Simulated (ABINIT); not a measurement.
## PtSe2 (P-3m1): a self-consistent loop beyond G0W0, cycle by cycle

Aim: iterate the self-energy on PtSe2 (P-3m1) and follow the gap from cycle to cycle.

Calculated with ABINIT 10.8.3; PBE and many-body steps on it, plane waves.

### 1. Set-up

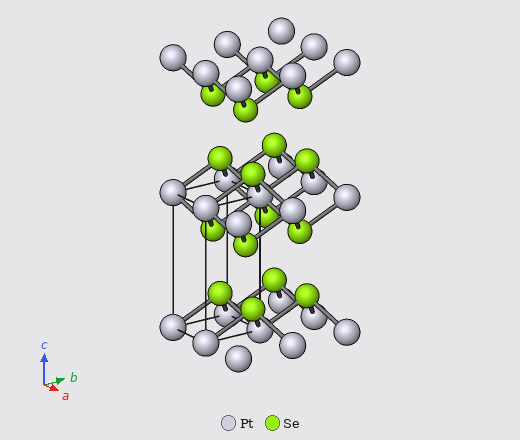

The cell as given, slightly off an axis (platinum light grey, selenium green). 2×2×2 cells are drawn. Bonds to atoms that aren't drawn are left out. Some periodic images of atoms are drawn too.

The cell and positions are those that the Materials Project relaxed with its own functionals (PBE, PBE+U or r2SCAN), kept fixed. Spin-orbit coupling is left out unless a step names it.

### 2. Empty states on the mesh, 3×3×2 mesh, 235 bands

This step: ABINIT 10.8.3; DFT, PBE, plane waves, norm-conserving pseudopotentials.

The sums over transitions need many empty states on a uniform mesh; this step solves for them.

The input, run.abi:

```
acell 3*1.0 Angstrom
rprim 
  3.717306547987 0.000000000003 0.000000000000
  -1.858653273996 3.219281904210 0.000000000000
  0.000000000000 0.000000000000 5.820074020000
ntypat 2
znucl 78 34
natom 3
typat 1 2 2
xred 
  0.000000000000 0.000000000000 0.000000000000
  0.666666666667 0.333333333333 0.774611840000
  0.333333333333 0.666666666667 0.225388160000
pp_dirpath "pseudos"
pseudos "Pt.upf, Se.upf"
ecut 48
ngkpt 3 3 2
nshiftk 1
shiftk 0 0 0
kptopt 1
chksymbreak 0
iscf -2
irdden 1
istwfk *1
nband 235
nbdbuf 20
tolwfr 1e-09
nstep 60
prtvol 0
indata_prefix "in"
outdata_prefix "out"
tmpdata_prefix "tmp"
```

Started as:

```console
> OMP_NUM_THREADS=1 mpirun -n 4 abinit run.abi > log
```

Numbers of over 12 decimals in the logs are rounded to 6 here.

Output:

```text
.Version 10.8.3 of ABINIT. v10.8.2 released Aug 2026.

 Symmetries : space group P-3 m 1 (#164); Bravais hP (primitive hexag.)
[... echo of the input left out ...]
== DATASET  1 ==================================================================
-   mpi_nproc: 4, omp_nthreads: 1 (-1 if OMP is not activated)

--- !DatasetInfo
iteration_state: {dtset: 1, }
dimensions: {natom: 3, nkpt: 6, mband: 235, nsppol: 1, nspinor: 1, nspden: 1, mpw: 7482, }
cutoff_energies: {ecut:  48.0, pawecutdg:  -1.0, }
[...]
3.98023    3.99205    4.03119    4.03292    4.03754    4.06011    4.06011    4.13337
   4.13338    4.14780    4.14894    4.15547    4.16027    4.20656    4.20684    4.21764
   4.23076    4.24711    4.25027
 prteigrs : prtvol=0 or 1, do not print more k-points.

== END DATASET(S) ==============================================================
================================================================================

 -outvars: echo values of variables after computation  --------
            nband         235
             nkpt           6
          spgroup         164
 [... the other variables as echoed above ...]

 Calculation completed.
```

It took 3.8 min on 4 MPI ranks of Arm Neoverse V1, shared host; peak memory 0.52 GiB; 15 min of CPU time.

This step gave:

```
gap                                                           : 0.7429 eV
k of the valence top                                          : 0, 0, 0
k of the conduction bottom                                    : 0.3333, 0.3333, 0
least direct gap                                              : 2.107 eV
k points computed                                             : 6
lowest point of the top converged band, above the valence top : 100.2688 eV
```

On this mesh the gap is 0.743 eV.

The density comes from a self-consistent run that is not shown.

### 3. Screening, 3×3×2 mesh, 215 bands, screening to 163.3 eV

The RPA dielectric matrix is built and inverted for each q.

This step: RPA screening on PBE, plane waves, norm-conserving pseudopotentials.

run.abi, as its differences from that of step 2:

```diff
@@ -21,10 +21,11 @@
 chksymbreak 0
-iscf -2
-irdden 1
 istwfk *1
-nband 235
-nbdbuf 20
-tolwfr 1e-09
-nstep 60
-prtvol 0
+occopt 1
+irdwfk 1
+optdriver 3
+nband 215
+ecuteps 6
+inclvkb 2
+awtr 1
+symchi 1
 indata_prefix "in"
```

Output:

```text
.Version 10.8.3 of ABINIT. v10.8.2 released Aug 2026.

 Symmetries : space group P-3 m 1 (#164); Bravais hP (primitive hexag.)
[... echo of the input left out ...]
== DATASET  1 ==================================================================
-   mpi_nproc: 4, omp_nthreads: 1 (-1 if OMP is not activated)

--- !DatasetInfo
iteration_state: {dtset: 1, }
dimensions: {natom: 3, nkpt: 6, mband: 215, nsppol: 1, nspinor: 1, nspden: 1, mpw: 7482, }
cutoff_energies: {ecut:  48.0, pawecutdg:  -1.0, }
electrons: {nelect:   6.60000000E+01, charge:   0.00000000E+00, occopt:   1.00000000E+00, tsmear:   1.00000000E-02, }

 SCREENING: Calculation of the susceptibility and dielectric matrices

 Based on a program developped by R.W. Godby, V. Olevano, G. Onida, and L. Reining.
 Incorporated in ABINIT by V. Olevano, G.-M. Rignanese, and M. Torrent.
.Using double precision arithmetic ; gwpc =  8

[... cell and pseudopotentials left out ...]
--------------------------------------------------------------------------------

 ==== K-mesh for the wavefunctions ====
 Number of points in the irreducible wedge :     6
[... list of points left out ...]
 Together with 12 symmetry operations and time-reversal symmetry
 yields    18 points in the full Brillouin Zone.

 ==== Q-mesh for the screening function ====
 Number of points in the irreducible wedge :     6
[... list of points left out ...]
 Together with 12 symmetry operations and time-reversal symmetry
 yields    18 points in the full Brillouin Zone.

 setmesh: FFT mesh size selected  =    25x   25x   48
          total number of points  =        30000

 vcoul_init : cutoff-mode = AUXILIARY_FUNCTION
 q-points for optical limit:   1
     1)      0.000010    0.000020    0.000030

- screening: taking advantage of time-reversal symmetry
- Maximum band index for partially occupied states nbvw = 33
- Remaining bands to be divided among processors   nbcw = 182
- Number of bands treated by each node ~45

 Number of electrons calculated from density =   66.0000; Expected =   66.0000
 average of density, n =  0.140421
 r_s =    1.1935
 omega_plasma =   36.1469 [eV]

 calculating chi0 at frequencies [eV] :
  1    0.000000E+00    0.000000E+00
  2    0.000000E+00    3.614692E+01

--------------------------------------------------------------------------------
  q-point number  1        q = ( 0.000000, 0.000000, 0.000000) [r.l.u.]
--------------------------------------------------------------------------------
[... chi0 elements left out ...]
 For q-point:  0.000010 0.000020 0.000030
  dielectric constant =  10.8902
  dielectric constant without local fields =  13.5455

  Average fulfillment of the sum rule on Im[epsilon] for q-point    1 :     53.97  [%]
[... wings left out ...]
  q-point number  2        q = ( 0.333333, 0.000000, 0.000000) [r.l.u.]
--------------------------------------------------------------------------------
[... chi0 elements left out ...]
  Average fulfillment of the sum rule on Im[epsilon] for q-point    2 :     56.90  [%]

 [... 4 further q-points ...]
```

The job ended after 1.9 min (4 MPI ranks; peak memory 1.5 GiB).

Numbers from this step:

```yaml
eps_infinity_with_local_fields_on_this_mesh_along_the_program_s_q_direction: 10.89
the_same_without_local_fields: 13.55
plasma_frequency: 36.15 eV
plane_waves_in_the_screening_matrix: 313
```

Local fields lower ε∞ by 20 %. On a Γ-centred mesh this coarse the value itself is usually too large, while a short band sum pulls it down.

### 4. G0W0

The self-energy is evaluated for the states that the input lists, and the levels follow from it, in one-shot runs by the linearised quasiparticle equation.

This step: G0W0 on PBE, plane waves, norm-conserving pseudopotentials.

run.abi, as its differences from that of step 3:

```diff
@@ -24,8 +24,19 @@
 irdwfk 1
-optdriver 3
+optdriver 4
 nband 215
+gwcalctyp 0
+ecutsigx 48
+symsigma 1
+nkptgw 3
+kptgw 
+  0.0000000000 0.0000000000 0.0000000000
+  0.3333333333 0.3333333333 0.0000000000
+  0.3333333333 0.0000000000 0.5000000000
+bdgw 
+  31 35
+  32 35
+  32 35
 ecuteps 6
-inclvkb 2
-awtr 1
-symchi 1
+irdscr 1
+ppmodel 1
 indata_prefix "in"
```

Output:

```text
.Version 10.8.3 of ABINIT. v10.8.2 released Aug 2026.

 Symmetries : space group P-3 m 1 (#164); Bravais hP (primitive hexag.)
[... echo of the input left out ...]
== DATASET  1 ==================================================================
-   mpi_nproc: 4, omp_nthreads: 1 (-1 if OMP is not activated)

--- !DatasetInfo
iteration_state: {dtset: 1, }
dimensions: {natom: 3, nkpt: 6, mband: 215, nsppol: 1, nspinor: 1, nspden: 1, mpw: 7482, }
cutoff_energies: {ecut:  48.0, pawecutdg:  -1.0, }
electrons: {nelect:   6.60000000E+01, charge:   0.00000000E+00, occopt:   1.00000000E+00, tsmear:   1.00000000E-02, }

 SIGMA: Calculation of the GW corrections

 Based on a program developped by R.W. Godby, V. Olevano, G. Onida, and L. Reining.
 Incorporated in ABINIT by V. Olevano, G.-M. Rignanese, and M. Torrent.
.Using double precision arithmetic ; gwpc =  8

[... cell and pseudopotentials left out ...]
--------------------------------------------------------------------------------

 ==== K-mesh for the wavefunctions ====
 Number of points in the irreducible wedge :     6
[... list of points left out ...]
 Together with 12 symmetry operations and time-reversal symmetry
 yields    18 points in the full Brillouin Zone.

 ==== Q-mesh for screening function ====
 Number of points in the irreducible wedge :     6
[... list of points left out ...]
 Together with 12 symmetry operations and time-reversal symmetry
 yields    18 points in the full Brillouin Zone.

 vcoul_init : cutoff-mode = AUXILIARY_FUNCTION
 q-points for optical limit:   1
     1)      0.000010    0.000020    0.000030
 setmesh: FFT mesh size selected  =    40x   40x   72
          total number of points  =       115200

 Number of electrons calculated from density =   66.0000; Expected =   66.0000
 average of density, n =  0.140421
 r_s =    1.1935
 omega_plasma =   36.1469 [eV]

 === KS Band Gaps ===
  >>>> For spin  1
   Minimum direct gap =   2.1068 [eV], located at k-point      :   0.3333  0.0000  0.5000
   Fundamental gap    =   0.7429 [eV], Top of valence bands at :   0.0000  0.0000  0.0000
                                       Bottom of conduction at :   0.3333  0.3333  0.0000
 SIGMA fundamental parameters:
 PLASMON POLE MODEL  1
 number of plane-waves for SigmaX                 7415
 number of plane-waves for SigmaC and W            313
 number of plane-waves for wavefunctions          7415
 number of bands                                   215
 number of independent spin polarizations            1
 number of spinorial components                      1
 number of k-points in IBZ                           6
 number of q-points in IBZ                           6
 number of symmetry operations                      12
 number of k-points in BZ                           18
 number of q-points in BZ                           18
 number of frequencies for dSigma/dE                 9
 frequency step for dSigma/dE [eV]                0.25
 number of omega for Sigma on real axis              0
 max omega for Sigma on real axis  [eV]           0.00
 zcut for avoiding poles [eV]                     0.10

 EPSILON^-1 parameters (SCR file):
 dimension of the eps^-1 matrix on file            313
 dimension of the eps^-1 matrix used               313
 number of plane-waves for wavefunctions          7415
 number of bands                                   215
 number of q-points in IBZ                           6
 number of frequencies                               2
 number of real frequencies                          1
 number of imag frequencies                          1

 matrix elements of self-energy operator (all in [eV])

 Perturbative Calculation

--- !SelfEnergy_ee
iteration_state: {dtset: 1, }
kpoint     : [   0.000,    0.000,    0.000, ]
spin       : 1
KS_gap     :    2.266
QP_gap     :    3.173
Delta_QP_KS:    0.907
data: !SigmaeeData |
     Band     E0 <VxcDFT>   SigX SigC(E0)      Z dSigC/dE  Sig(E)    E-E0       E
       31   6.421 -15.102 -16.685   1.134   0.801  -0.249 -15.461  -0.359   6.062
       32   6.421 -15.102 -16.685   1.134   0.801  -0.249 -15.461  -0.359   6.062
       33   6.958 -14.762 -15.735   0.617   0.800  -0.251 -15.046  -0.284   6.674
       34   9.224 -17.563 -13.929  -2.854   0.798  -0.254 -16.940   0.623   9.847
       35   9.224 -17.563 -13.929  -2.854   0.798  -0.254 -16.940   0.623   9.847

--- !SelfEnergy_ee
iteration_state: {dtset: 1, }
kpoint     : [   0.333,    0.333,    0.000, ]
spin       : 1
KS_gap     :    2.129
QP_gap     :    2.771
Delta_QP_KS:    0.641
data: !SigmaeeData |
     Band     E0 <VxcDFT>   SigX SigC(E0)      Z dSigC/dE  Sig(E)    E-E0       E
       32   5.572 -18.084 -21.248   3.003   0.792  -0.263 -18.211  -0.128   5.444
[...]
--- !SelfEnergy_ee
iteration_state: {dtset: 1, }
kpoint     : [   0.333,    0.000,    0.500, ]
spin       : 1
KS_gap     :    2.107
QP_gap     :    2.892
Delta_QP_KS:    0.786
data: !SigmaeeData |
     Band     E0 <VxcDFT>   SigX SigC(E0)      Z dSigC/dE  Sig(E)    E-E0       E
[...]
33   6.004 -15.784 -17.923   1.801   0.797  -0.255 -16.053  -0.269   5.735
       34   8.111 -17.172 -13.687  -2.841   0.801  -0.248 -16.656   0.516   8.627
       35   8.791 -17.047 -13.315  -3.004   0.798  -0.253 -16.466   0.581   9.372

== END DATASET(S) ==============================================================
================================================================================

 -outvars: echo values of variables after computation  --------
           etotal      0.0000000000E+00
            nband         215
             nkpt           6
          spgroup         164
 [... the other variables as echoed above ...]

 Calculation completed.
```

The job ended after 34 s (4 MPI ranks; peak memory 1.2 GiB; 2.3 min of CPU time).

This step gave:

```
G0W0 gap on the points computed              : 1.54 eV
starting gap on the mesh                     : 0.7429 eV
k of the valence top                         : 0, 0, 0
k of the conduction bottom                   : 0.3333, 0.3333, 0
Z at the valence top                         : 0.8
Z at the conduction bottom                   : 0.802
least direct G0W0 gap on the computed points : 2.770 eV
```

The gap on the mesh goes from 0.74 eV to 1.54 eV, a correction of +0.80 eV.

### 5. evGW0, cycle 1

This step: evGW0 on PBE, plane waves, norm-conserving pseudopotentials.

run.abi, as its differences from that of step 4:

```diff
@@ -26,14 +26,20 @@
 nband 215
-gwcalctyp 0
+gwcalctyp 10
 ecutsigx 48
 symsigma 1
-nkptgw 3
+nkptgw 6
 kptgw 
   0.0000000000 0.0000000000 0.0000000000
+  0.3333333333 0.0000000000 0.0000000000
   0.3333333333 0.3333333333 0.0000000000
+  0.0000000000 0.0000000000 0.5000000000
   0.3333333333 0.0000000000 0.5000000000
+  0.3333333333 0.3333333333 0.5000000000
 bdgw 
-  31 35
-  32 35
-  32 35
+  25 39
+  25 39
+  25 39
+  25 39
+  25 39
+  25 39
 ecuteps 6
```

Output:

```text
.Version 10.8.3 of ABINIT. v10.8.2 released Aug 2026.

 Symmetries : space group P-3 m 1 (#164); Bravais hP (primitive hexag.)
[... echo of the input left out ...]
== DATASET  1 ==================================================================
-   mpi_nproc: 4, omp_nthreads: 1 (-1 if OMP is not activated)

--- !DatasetInfo
iteration_state: {dtset: 1, }
dimensions: {natom: 3, nkpt: 6, mband: 215, nsppol: 1, nspinor: 1, nspden: 1, mpw: 7482, }
cutoff_energies: {ecut:  48.0, pawecutdg:  -1.0, }
electrons: {nelect:   6.60000000E+01, charge:   0.00000000E+00, occopt:   1.00000000E+00, tsmear:   1.00000000E-02, }

 SIGMA: Calculation of the GW corrections

 Based on a program developped by R.W. Godby, V. Olevano, G. Onida, and L. Reining.
 Incorporated in ABINIT by V. Olevano, G.-M. Rignanese, and M. Torrent.
.Using double precision arithmetic ; gwpc =  8

[... cell and pseudopotentials left out ...]
--------------------------------------------------------------------------------

 ==== K-mesh for the wavefunctions ====
 Number of points in the irreducible wedge :     6
[... list of points left out ...]
 Together with 12 symmetry operations and time-reversal symmetry
 yields    18 points in the full Brillouin Zone.

 ==== Q-mesh for screening function ====
 Number of points in the irreducible wedge :     6
[... list of points left out ...]
 Together with 12 symmetry operations and time-reversal symmetry
 yields    18 points in the full Brillouin Zone.

 vcoul_init : cutoff-mode = AUXILIARY_FUNCTION
 q-points for optical limit:   1
     1)      0.000010    0.000020    0.000030
 setmesh: FFT mesh size selected  =    40x   40x   72
          total number of points  =       115200

 Number of electrons calculated from density =   66.0000; Expected =   66.0000
[...]
KS_gap     :    2.107
QP_gap     :    2.892
Delta_QP_KS:    0.786
data: !SigmaeeData |
     Band     E_DFT   <VxcDFT>   E(N-1)  <Hhartree>   SigX  SigC[E(N-1)]    Z     dSigC/dE  Sig[E(N)]  DeltaE  E(N)_pert E(N)_diago
[...]
--- !SelfEnergy_ee
iteration_state: {dtset: 1, }
kpoint     : [   0.333,    0.333,    0.500, ]
spin       : 1
KS_gap     :    3.537
QP_gap     :    4.249
Delta_QP_KS:    0.712
data: !SigmaeeData |
     Band     E_DFT   <VxcDFT>   E(N-1)  <Hhartree>   SigX  SigC[E(N-1)]    Z     dSigC/dE  Sig[E(N)]  DeltaE  E(N)_pert E(N)_diago
[...]
38    14.065   -10.474    14.065    24.539    -5.650    -4.781     0.824    -0.214   -10.439     0.035    14.100    14.187
       39    14.774    -8.795    14.774    23.569    -4.237    -4.688     0.834    -0.199    -8.904    -0.109    14.665    14.644

 New Fermi energy :        2.745776E-01 Ha ,    7.471638E+00 eV

 === QP Band Gaps ===
  >>>> For spin  1
   Minimum direct gap =   2.9307 [eV], located at k-point      :   0.3333  0.3333  0.0000
   Fundamental gap    =   1.7386 [eV], Top of valence bands at :   0.0000  0.0000  0.0000
                                       Bottom of conduction at :   0.3333  0.3333  0.0000

 writing QP data on file : out_QPS

 Convergence of QP corrections
 >>>>> For spin  1 <<<<<
.  kptgw no:  1; Maximum DeltaE = (   0.000********) for band index: 10
.  kptgw no:  2; Maximum DeltaE = (  -0.152  -0.003) for band index: 11
.  kptgw no:  3; Maximum DeltaE = (  -0.359  -0.000) for band index:  1
.  kptgw no:  4; Maximum DeltaE = (  -0.543   0.002) for band index: 10
.  kptgw no:  5; Maximum DeltaE = (  -0.156   0.022) for band index: 11
.  kptgw no:  6; Maximum DeltaE = (  -0.093   0.001) for band index: 12

== END DATASET(S) ==============================================================
================================================================================

 -outvars: echo values of variables after computation  --------
           etotal      0.0000000000E+00
            nband         215
             nkpt           6
          spgroup         164
 [... the other variables as echoed above ...]

 Calculation completed.
```

The job ended after 3.6 min (4 MPI ranks; peak memory 1.8 GiB; 15 min of CPU time).

This step gave:

| Quantity | Value |
| --- | --- |
| quasiparticle gap on the mesh | 1.739 eV |
| gap of the density functional on the mesh | 0.7429 eV |
| k of the valence top | 0, 0, 0 |
| k of the conduction bottom | 0.3333, 0.3333, 0 |
| Z at the valence top | 0.8 |
| Z at the conduction bottom | 0.802 |
| least direct quasiparticle gap on the computed points | 2.931 eV |

Against G0W0 in ABINIT (3×3×2 mesh, 215 bands, screening to 163.3 eV, Godby-Needs plasmon pole), the gap moves by +0.199 eV. This first cycle still uses the starting levels; it takes the full correction, at all points of the mesh, and its linearised value is 1.540 eV.

### 6. evGW0, cycle 2

The corrected levels of the last cycle go back in.

run.abi, as its differences from that of step 5:

```diff
@@ -47,2 +47,3 @@
 ppmodel 1
+irdqps 1
 indata_prefix "in"
```

Output:

```text
.Version 10.8.3 of ABINIT. v10.8.2 released Aug 2026.

 Symmetries : space group P-3 m 1 (#164); Bravais hP (primitive hexag.)
[... echo of the input left out ...]
== DATASET  1 ==================================================================
-   mpi_nproc: 4, omp_nthreads: 1 (-1 if OMP is not activated)

--- !DatasetInfo
iteration_state: {dtset: 1, }
dimensions: {natom: 3, nkpt: 6, mband: 215, nsppol: 1, nspinor: 1, nspden: 1, mpw: 7482, }
cutoff_energies: {ecut:  48.0, pawecutdg:  -1.0, }
[...]
.  kptgw no:  4; Maximum DeltaE = (   0.061   0.006) for band index: 11
.  kptgw no:  5; Maximum DeltaE = (   0.051   0.008) for band index: 11
.  kptgw no:  6; Maximum DeltaE = (  -0.001   0.000) for band index: 14

== END DATASET(S) ==============================================================
================================================================================

 -outvars: echo values of variables after computation  --------
           etotal      0.0000000000E+00
            nband         215
             nkpt           6
          spgroup         164
 [... the other variables as echoed above ...]

 Calculation completed.
```

Run time: 3.7 min. Hardware: 4 MPI ranks; peak memory 1.8 GiB; 15 min of CPU time.

This step gave:

- quasiparticle gap on the mesh: 1.590 eV
- gap of the density functional on the mesh: 0.7429 eV
- k of the valence top: 0, 0, 0
- k of the conduction bottom: 0.3333, 0.3333, 0
- least direct quasiparticle gap on the computed points: 2.835 eV

Against the cycle before, the gap moves by −0.149 eV.

(Part 1 of 3 ends here.)

[Paths, hosts, dates, memory and timing lines, banners, echoed tables and standing remarks are left out of the program output.]

[Logs are printed without paths, hosts, clocks, repeated set-up lines and the standing remarks that a program may print on its own settings, such as how far it seeks lower states.]

[Runs of the session that timed out or met a known fault of the program may be left out.]

[Hosts, paths, dates, database ids (printed as entryN), source tags and the programs' standing remarks are cut or masked in the printed files.]

[G0W0 gaps are taken among the corrected bands and points alone; a level outside them can change the order at an edge.]

[Where the unnamed code stands beside ABINIT at settings called matched, ABINIT's density can come from a denser mesh and the files from another edition; pairs whose starting gaps differed by over 0.03 eV were left out, so agreement reads better than it is.]
